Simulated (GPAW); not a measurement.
## How CsSnBr3 absorbs and reflects light

Wanted: where CsSnBr3 starts to absorb, how strongly, and its refractive index.

Calculated with GPAW 26.7.0; DFT, PBE, plane-wave PAW (GPAW data sets), scalar-relativistic, RPA, optical limit.

### Step 1. Set-up

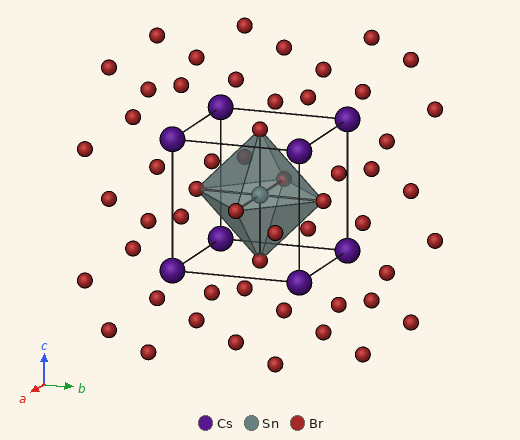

The starting structure, seen slightly off an axis (caesium purple, tin teal, bromine red). Some periodic images of atoms are drawn too.

### Step 2. Ground state

The self-consistent density comes first; it also tells whether there is a gap, which decides the occupations and the need for a Drude term.

This step: DFT, PBE, plane-wave PAW (GPAW data sets), scalar-relativistic, ground state (GPAW 26.7.0).

Contents of gs.py:

```python
from ase import Atoms
from ase.dft.bandgap import bandgap
from gpaw import GPAW, PW, FermiDirac

atoms = Atoms(['Cs', 'Sn', 'Br', 'Br', 'Br'],
              cell=[[5.839005610000, 0.000000000000, 0.000000000000],
                    [0.000000000000, 5.839005610000, 0.000000000000],
                    [0.000000000000, 0.000000000000, 5.839005610000]],
              scaled_positions=[[0.000000000000, 0.000000000000, 0.000000000000],
                                [0.500000000000, 0.500000000000, 0.500000000000],
                                [0.000000000000, 0.500000000000, 0.500000000000],
                                [0.500000000000, 0.500000000000, 0.000000000000],
                                [0.500000000000, 0.000000000000, 0.500000000000]],
              pbc=[True, True, True])
atoms.calc = GPAW(mode=PW(500), xc='PBE', kpts={'size': (4, 4, 4), 'gamma': True},
                  occupations=FermiDirac(0.05), maxiter=150, txt='gs.txt')
print('energy (eV)', atoms.get_potential_energy())
print('Fermi level (eV)', atoms.calc.get_fermi_level())
print('valence electrons', atoms.calc.get_number_of_electrons())
print('gap (eV)', bandgap(atoms.calc, output=None)[0])
print('direct gap (eV)', bandgap(atoms.calc, direct=True, output=None)[0])
atoms.calc.write('gs.gpw')
```

Launch:

```bash
OMP_NUM_THREADS=1 python gs.py
```

Numbers of over 12 decimals in the logs are rounded to 6 here.

Log:

```text
__  _  _
 | _ |_)|_||  |
 |__||  | ||/\| - 26.7.0

Versions:
  Python: 3.12.14
  ASE:    3.29.0
  Numpy:  2.5.5
  Scipy:  1.18.1
  Libxc:  7.0.0

Input parameters:
  mode=PW(ecut=500.0),
  kpts=MonkhorstPack(size=(4, 4, 4), gamma=True),
  maxiter=150,
  occupations=Occupations(name='fermi-dirac', width=0.05, fixmagmom=False),
  xc=XC(name='PBE')

Diagonalizing LCAO Hamiltonian
Converting LCAO to pw mode
     .-------------.
    /|             |
   / |             |
  /  |             |
 *   |             |
 | Br|    Sn       |
 |   |             |
 |   .--Br---------.
 |  /             /
 | /      Br     /
 |/             /
 Cs------------*

Atoms  # Å, Bohr magnetons
|   | symbol |        x |        y |        z |    initial magnetic moments |
| 0 |     Cs | 0.000000 | 0.000000 | 0.000000 | ( 0.0000,  0.0000,  0.0000) |
| 1 |     Sn | 2.919503 | 2.919503 | 2.919503 | ( 0.0000,  0.0000,  0.0000) |
| 2 |     Br | 0.000000 | 2.919503 | 2.919503 | ( 0.0000,  0.0000,  0.0000) |
| 3 |     Br | 2.919503 | 2.919503 | 0.000000 | ( 0.0000,  0.0000,  0.0000) |
| 4 |     Br | 2.919503 | 0.000000 | 2.919503 | ( 0.0000,  0.0000,  0.0000) |

Unit cell  # Å
| periodic |        x |        y |        z |  lengths |    angles |
|      yes | 5.839006 | 0.000000 | 0.000000 | 5.839006 | 90.000000 |
|      yes | 0.000000 | 5.839006 | 0.000000 | 5.839006 | 90.000000 |
|      yes | 0.000000 | 0.000000 | 5.839006 | 5.839006 | 90.000000 |

Number of symmetries: 48
Symmetry operations  # r_c * U_cc + t_c -> r_c
|    | kind |            matrix            |
|  0 |  E   |  1, 0, 0,  0, 1, 0,  0, 0, 1 |
|  1 |  σ   |  1, 0, 0,  0, 1, 0,  0, 0,-1 |
|  2 |  σ   |  1, 0, 0,  0, 0, 1,  0, 1, 0 |
|  3 |  C4  |  1, 0, 0,  0, 0, 1,  0,-1, 0 |
|  4 |  C4  |  1, 0, 0,  0, 0,-1,  0, 1, 0 |
|  5 |  σ   |  1, 0, 0,  0, 0,-1,  0,-1, 0 |
|  6 |  σ   |  1, 0, 0,  0,-1, 0,  0, 0, 1 |
|  7 |  C2  |  1, 0, 0,  0,-1, 0,  0, 0,-1 |
|  8 |  σ   |  0, 1, 0,  1, 0, 0,  0, 0, 1 |
|  9 |  C2  |  0, 1, 0,  1, 0, 0,  0, 0,-1 |
| 10 |  C3  |  0, 1, 0,  0, 0, 1,  1, 0, 0 |
| 11 |  S6  |  0, 1, 0,  0, 0, 1, -1, 0, 0 |
| 12 |  S6  |  0, 1, 0,  0, 0,-1,  1, 0, 0 |
| 13 |  C3  |  0, 1, 0,  0, 0,-1, -1, 0, 0 |
| 14 |  C4  |  0, 1, 0, -1, 0, 0,  0, 0, 1 |
| 15 |  S4  |  0, 1, 0, -1, 0, 0,  0, 0,-1 |
| 16 |  C3  |  0, 0, 1,  1, 0, 0,  0, 1, 0 |
| 17 |  S6  |  0, 0, 1,  1, 0, 0,  0,-1, 0 |
| 18 |  σ   |  0, 0, 1,  0, 1, 0,  1, 0, 0 |
| 19 |  C4  |  0, 0, 1,  0, 1, 0, -1, 0, 0 |
| 20 |  C2  |  0, 0, 1,  0,-1, 0,  1, 0, 0 |
| 21 |  S4  |  0, 0, 1,  0,-1, 0, -1, 0, 0 |
| 22 |  S6  |  0, 0, 1, -1, 0, 0,  0, 1, 0 |
| 23 |  C3  |  0, 0, 1, -1, 0, 0,  0,-1, 0 |
| 24 |  S6  |  0, 0,-1,  1, 0, 0,  0, 1, 0 |
| 25 |  C3  |  0, 0,-1,  1, 0, 0,  0,-1, 0 |
| 26 |  C4  |  0, 0,-1,  0, 1, 0,  1, 0, 0 |
| 27 |  σ   |  0, 0,-1,  0, 1, 0, -1, 0, 0 |
| 28 |  S4  |  0, 0,-1,  0,-1, 0,  1, 0, 0 |
| 29 |  C2  |  0, 0,-1,  0,-1, 0, -1, 0, 0 |
| 30 |  C3  |  0, 0,-1, -1, 0, 0,  0, 1, 0 |
| 31 |  S6  |  0, 0,-1, -1, 0, 0,  0,-1, 0 |
| 32 |  C4  |  0,-1, 0,  1, 0, 0,  0, 0, 1 |
| 33 |  S4  |  0,-1, 0,  1, 0, 0,  0, 0,-1 |
| 34 |  S6  |  0,-1, 0,  0, 0, 1,  1, 0, 0 |
| 35 |  C3  |  0,-1, 0,  0, 0, 1, -1, 0, 0 |
| 36 |  C3  |  0,-1, 0,  0, 0,-1,  1, 0, 0 |
| 37 |  S6  |  0,-1, 0,  0, 0,-1, -1, 0, 0 |
| 38 |  σ   |  0,-1, 0, -1, 0, 0,  0, 0, 1 |
| 39 |  C2  |  0,-1, 0, -1, 0, 0,  0, 0,-1 |
| 40 |  σ   | -1, 0, 0,  0, 1, 0,  0, 0, 1 |
| 41 |  C2  | -1, 0, 0,  0, 1, 0,  0, 0,-1 |
| 42 |  C2  | -1, 0, 0,  0, 0, 1,  0, 1, 0 |
| 43 |  S4  | -1, 0, 0,  0, 0, 1,  0,-1, 0 |
| 44 |  S4  | -1, 0, 0,  0, 0,-1,  0, 1, 0 |
| 45 |  C2  | -1, 0, 0,  0, 0,-1,  0,-1, 0 |
| 46 |  C2  | -1, 0, 0,  0,-1, 0,  0, 0, 1 |
| 47 |  i   | -1, 0, 0,  0,-1, 0,  0, 0,-1 |

BZ-sampling:
  Number of BZ points: 64
  Number of IBZ points: 10

  Monkhorst-Pack size: [4, 4, 4]
  Monkhorst-Pack shift: [0.125, 0.125, 0.125]

K-points  # in reciprocal-cell coordinates
|   |                                coordinates |     weight |
| 0 | (  0.00000000,   0.00000000,   0.00000000) | 0.01562500 |
| 1 | (  0.25000000,   0.00000000,   0.00000000) | 0.09375000 |
| 2 | (  0.25000000,   0.25000000,   0.00000000) | 0.18750000 |
| 3 | (  0.25000000,   0.25000000,   0.25000000) | 0.12500000 |
| 4 | (  0.50000000,   0.00000000,   0.00000000) | 0.04687500 |
| 5 | (  0.50000000,   0.25000000,   0.00000000) | 0.18750000 |
| 6 | (  0.50000000,   0.25000000,   0.25000000) | 0.18750000 |
| 7 | (  0.50000000,   0.50000000,   0.00000000) | 0.04687500 |
| 8 | (  0.50000000,   0.50000000,   0.25000000) | 0.09375000 |
| 9 | (  0.50000000,   0.50000000,   0.50000000) | 0.01562500 |

Plane wave coefficients: 5078
Cutoff: 500.0 eV

Spin-components: 1 (collinear spins)
Bands:           26
Projectors:      26
Spin-degeneracy: 2
Datatype:        complex128

Parallelization:
  kpt:    1
  domain: 1
  band:   1

Density:
  Valence electrons: 44.0
  Components: 1
  Grid points: [32 32 32]
  Charge: 0.0  # |e|

Potential:
  Grid points: [32 32 32]

species:
  Cs:
    name:    Caesium
    id:
    Z:       55.0
    valence: 9
    core:    46
    charge:  0.0  # [|e|]
    compensation charges:
      type: gauss
      rc: 0.33  # [Å]
      lmax: 2
    cutoffs:
      filter: 2.06  # [Å]
      core: 2.51  # [Å]
    projectors
    | kind |    occ | energy [eV] | rcut [Å] |
    |   5s |  2.000 |     -26.706 |    1.164 |
    |   6s |  1.000 |      -2.085 |    1.164 |
    |   5p |  6.000 |     -13.523 |    1.058 |
    |    p |        |      13.688 |    1.058 |
    |    d |        |       0.000 |    1.058 |

    Using partial waves for Cs as LCAO basis

  Sn:
    name:    Tin
    id:
    Z:       50.0
    valence: 14
    core:    36
    charge:  0.0  # [|e|]
    compensation charges:
      type: gauss
      rc: 0.38  # [Å]
      lmax: 2
    cutoffs:
      filter: 2.23  # [Å]
      core: 2.35  # [Å]
    projectors
    | kind |    occ | energy [eV] | rcut [Å] |
    |   5s |  2.000 |     -10.538 |    1.201 |
    |   5p |  2.000 |      -3.696 |    1.270 |
    |   4d | 10.000 |     -25.845 |    1.185 |
    |    s |        |      16.674 |    1.201 |
    |    p |        |      23.515 |    1.270 |
    |    d |        |       1.367 |    1.185 |

    Using partial waves for Sn as LCAO basis

  Br:
    name:    Bromine
    id:
    Z:       35.0
    valence: 7
    core:    28
    charge:  0.0  # [|e|]
    compensation charges:
      type: gauss
      rc: 0.35  # [Å]
      lmax: 2
    cutoffs:
      filter: 1.98  # [Å]
      core: 2.38  # [Å]
    projectors
    | kind |    occ | energy [eV] | rcut [Å] |
    |   4s |  2.000 |     -20.121 |    1.111 |
    |   4p |  5.000 |      -7.861 |    1.111 |
    |    s |        |       7.091 |    1.111 |
    |    p |        |      19.351 |    1.111 |
    |    d |        |       0.000 |    1.111 |

    Using partial waves for Br as LCAO basis

Reference energy: -592517.512981  # eV

eigensolver:
  PPCG
  Converge bands: occupied
  niter=2

density mixing:
  MSR1-Mixer
  Pratt-step length: 0.05
  Maximum mixing coefficient: 0.75
  Old densities: 10
  SVD Regularization: 0.005
  Good broyden scale: 1.0
  Trust region scale: 1.0
  Backstep threshold: 4.0
  History deletion threshold: 6.0
  Fourier metric: weight=20.0, sigma=0.015

occupation numbers:
  Fermi-Dirac:
    width: 0.0500  # eV

poisson solver:
  ecut: 4000.0  # eV

xc functional:
  name: PBE with 2 nearest neighbor stencil

convergence criteria:
- Maximum [total energy] change in last 3 cyles: 0.0005 eV / valence electron
- Maximum integral of absolute [dens]ity change: 0.0001 electrons / valence electron
- Maximum integral of absolute [eigenst]ate change: 4e-08 eV^2 / valence electron
maximum number of iterations: 150

SCF iterations
|iter     |      energy | eigst |  dens |
|iter:   1||  -16.342289 | -0.30 |       |
|iter:   2||  -16.255314 | -2.21 | -1.31 |
|iter:   3||  -15.876877 | -1.77 | -1.35 |
|iter:   4||  -15.878540 | -3.47 | -1.93 |
|iter:   5||  -15.880278c| -4.38 | -2.33 |
|iter:   6||  -15.880415c| -5.48 | -3.10 |
|iter:   7||  -15.880428c| -6.68 | -3.65 |
|iter:   8||  -15.880428c| -7.82c| -4.39c|

Converged in 8 steps
SCF loop duration: 13.490 s (1.686 s/step)
Energy contributions relative to reference atoms: (reference = -592517.512981)

Energy contributions:
  Kinetic:          25.731710
  Coulomb:         -26.000672
  Zero:             -0.096514
  External:          0.000000
  Xc:              -15.514824
  Entropy:          -0.000258
  Spinorbit:         0.000000
  ----------------------------
  Free energy:     -15.880557
  Extrapolated:    -15.880428

dipole moment: (-56.054742, -56.054742, -56.054742)  # |e|*Ang

Fermi level: 3.573
Eigenvalues  # (at kpt = [0.000, 0.000, 0.000])
| band index |      eig [eV] | occ [0-2] |
|          0 |       -18.888 |     2.000 |
|        ... |               |           |
|         14 |        -1.881 |     2.000 |
|         15 |        -1.881 |     2.000 |
|         16 |         0.355 |     2.000 |
|         17 |         0.355 |     2.000 |
|         18 |         0.355 |     2.000 |
|         19 |         0.483 |     2.000 |
|         20 |         0.483 |     2.000 |
|         21 |         0.483 |     2.000 |
|         22 |         5.605 |     0.000 |
|         23 |         8.260 |     0.000 |
|         24 |         8.260 |     0.000 |
|         25 |         8.260 |     0.000 |

Gap: 0.481 eV
Transition (v -> c):
  (s=0, k=9, n=21, [0.50, 0.50, 0.50]) -> (s=0, k=9, n=22, [0.50, 0.50, 0.50])
No difference between direct/indirect transitions

--- standard output ---
energy (eV) -15.880428
Fermi level (eV) 3.572739
valence electrons 44.0
gap (eV) 0.481055
direct gap (eV) 0.481055
```

Elapsed: 15 s, on 1 thread of Arm Neoverse V2, shared host; peak memory 0.21 GiB.

Numbers from this step:

```
energy                 : -15.88 eV
Fermi energy           : 3.573 eV
gap on the k-mesh      : 0.4811 eV
direct gap on the mesh : 0.4811 eV
electrons              : 44
```

There is a gap, 0.48 eV on this mesh (points off the mesh can give less), so no carriers' term is needed.

### Step 3. Bands for the response

At the fixed density, many empty bands are solved on the mesh of the response, since the spectrum sums over them.

This step: DFT, PBE, plane-wave PAW (GPAW data sets), scalar-relativistic, bands at fixed density (GPAW 26.7.0).

Contents of nscf.py:

```python
from ase.dft.bandgap import bandgap
from gpaw import GPAW, FermiDirac

calc = GPAW('gs.gpw').fixed_density(kpts={'size': (5, 5, 5), 'gamma': True}, nbands=166, convergence={'bands': 160},
                                    occupations=FermiDirac(0.001), txt='nscf.txt')
print('gap (eV)', bandgap(calc, output=None)[0])
print('direct gap (eV)', bandgap(calc, direct=True, output=None)[0])
print('top band over the Fermi level (eV)', min(calc.get_eigenvalues(kpt=k)[159] for k in range(len(calc.get_ibz_k_points()))) - calc.get_fermi_level())
calc.write('full.gpw', mode='all')
```

Launch:

```bash
OMP_NUM_THREADS=1 python nscf.py
```

Log:

```text
Diagonalizing LCAO Hamiltonian
Converting LCAO to pw mode
convergence criteria:
- Maximum integral of absolute [eigenst]ate change: 4e-08 eV^2 / valence electron
maximum number of iterations: 150

SCF iterations
|iter     |      energy | eigst |  dens |
|iter:   1||             | +4.04 |       |
|iter:   2||             | +2.88 |       |
|iter:   3||             | +1.97 |       |
|iter:   4||             | +1.07 |       |
|iter:   5||             | +0.39 |       |
|iter:   6||             | -0.09 |       |
|iter:   7||             | -0.50 |       |
|iter:   8||             | -0.85 |       |
|iter:   9||             | -1.20 |       |
|iter:  10||             | -1.52 |       |
[... 37 further cycles ...]
|iter:  48||             | -6.58 |       |
|iter:  49||             | -6.69 |       |
|iter:  50||             | -6.80 |       |
|iter:  51||             | -6.80 |       |
|iter:  52||             | -7.04 |       |
|iter:  53||             | -7.12 |       |
|iter:  54||             | -7.08 |       |
|iter:  55||             | -7.36 |       |
|iter:  56||             | -7.37 |       |
|iter:  57||             | -7.49c|       |
SCF steps: 57
  __  _  _
 | _ |_)|_||  |
 |__||  | ||/\| - 26.7.0

Versions:
  Python: 3.12.14
  ASE:    3.29.0
  Numpy:  2.5.5
  Scipy:  1.18.1
  Libxc:  7.0.0

Input parameters:
  mode=PW(ecut=500.0),
  convergence={'bands': 160},
  gpts=array([32, 32, 32]),
  kpts=MonkhorstPack(size=(5, 5, 5), gamma=True),
  maxiter=150,
  nbands=166,
  occupations=Occupations(name='fermi-dirac', width=0.001, fixmagmom=False),
  parallel={},
  xc=XC(name='PBE')

--- standard output ---
gap (eV) 1.861185
direct gap (eV) 1.861185
top band over the Fermi level (eV) 40.266769
```

Run time: 10 min. Hardware: 1 thread; peak memory 0.37 GiB.

Numbers from this step:

```
gap on the k-mesh      : 1.861 eV
direct gap on the mesh : 1.861 eV
```

(Continued in part 2 of 2.)

[Machine, clock and banner lines and Python warnings are left out of the logs.]

[Logs are printed without paths, hosts, clocks, repeated set-up lines and the standing remarks that a program may print on its own settings, such as how far it seeks lower states.]

[Hosts, paths, dates, database ids (printed as entryN), source tags and the programs' standing remarks are cut or masked in the printed files.]
